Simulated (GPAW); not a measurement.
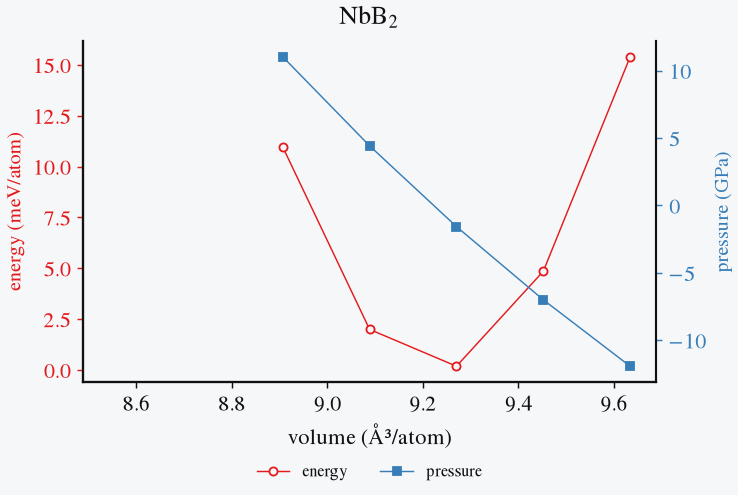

The plot gives the computed energy and pressure against volume for NbB₂, space group P6/mmm (No. 191).

Cell as given: a = 3.086 Å, b = 3.086 Å, c = 3.306 Å, α = 90.00°, β = 90.00°, γ = 120.00°; 3 atoms.

Method: PAW DFT in plane waves, on a grid or in atomic orbitals, no spin polarisation; energies at scaled volumes of the given cell, shape and fractions fixed, counted from the fit's minimum, third-order Birch-Murnaghan fit (GPAW 26.7.0). Level: r2SCAN.

- k mesh: 8×8×7
- occupations: Fermi–Dirac
- smearing width: 0.05 eV
- potentials: GPAW PAW data sets (gpaw data 1.2.1)
- wave cutoff: 800 eV
- program settings: basis pw

The points at volume 8.5434 Å³/atom and 8.7252 Å³/atom are left out of the plot. What values does the calculation give there?

| volume (Å³/atom) | energy (meV/atom) | pressure (GPa) |
| --- | --- | --- |
| 8.5434 | 53.24 | 26.31 |
| 8.7252 | 27.76 | 18.29 |

Caveats: the fit and the printed pressures don't fully agree, or the minimum lies near the end of the range; shape and atomic fractions are frozen while scaling, which makes layered, chain and framework solids too stiff.

The r2SCAN equation of state behind this (3 atoms in its input) took 2.2 min on 4 MPI ranks of Arm Neoverse V1. The host was shared, so the time is rough.
